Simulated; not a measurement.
System: Cu$_{3}$Sn.

```xyz
8
Lattice="0.0000 0.0000 -6.0519 6.0519 0.0000 0.0000 0.0000 -3.0260 3.0260" Properties=species:S:1:pos:R:3 pbc="T T T"
Cu    0.0000   -3.0159   -0.2340
Cu    3.0260   -3.0159    2.7919
Cu    1.5130   -1.5460   -4.5019
Cu    4.5389   -1.5460   -1.4759
Cu    4.5389   -1.5460   -4.5019
Cu    1.5130   -1.5460   -1.4759
Sn    0.0000   -2.9960   -2.9403
Sn    3.0260   -2.9960    0.0856
```

Space group Cm; a point of a scan over the structure, not its minimum; a structure from a database of computed crystals, not necessarily the ambient phase; not relaxed (largest force 1.0 eV/Å); computed pressure about 2 GPa in this cell; computed without spin polarisation; PAW files of the earlier set (soft_1).

Computed with DFT PBEsol, scalar-relativistic, plane waves, PAW.

### What will maps of the valence pseudo-density and electron localisation function show?

Cu–Sn (2.56 Å): ρ at the midpoint is about 0.35 e/Å³; the ELF is about 0.30 at the midpoint.
Cu–Cu (2.50 Å): ρ at the midpoint is about 0.3 e/Å³; the ELF is about 0.25 at the midpoint; no shared electron pair shows on this line.
Cu–Sn (2.69 Å): ρ is about 0.29 e/Å³ halfway; the ELF is about 0.35 at the midpoint.

### Does the calculation give a band gap?

It is metallic or semimetallic at this level of theory: no gap opens.

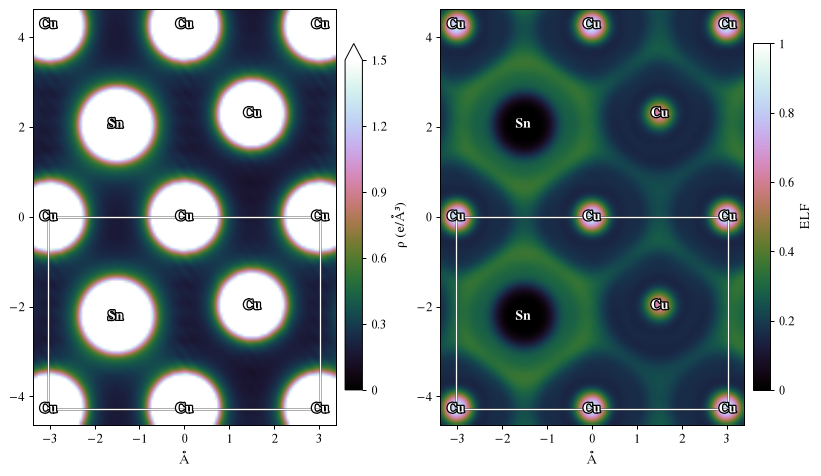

Computed valence pseudo-density and electron localisation function on the (101̄) plane of the conventional cell, in this order. 

The density is the valence pseudo-density of a PAW calculation; it isn't the true density close to the nuclei.

Cost: the PBEsol single point behind this (4 atoms in its input) took 4.3 min of wall time on 2 threads of Arm Neoverse N1, with a peak memory of 1.2 GiB. Command: `dft run input.yaml --threads 2 --pin off --max-ram 4096MiB --backend cpu --events-out ev --progress --plain --runs-dir out`. The host was shared, so the time is rough. The program was a development build.
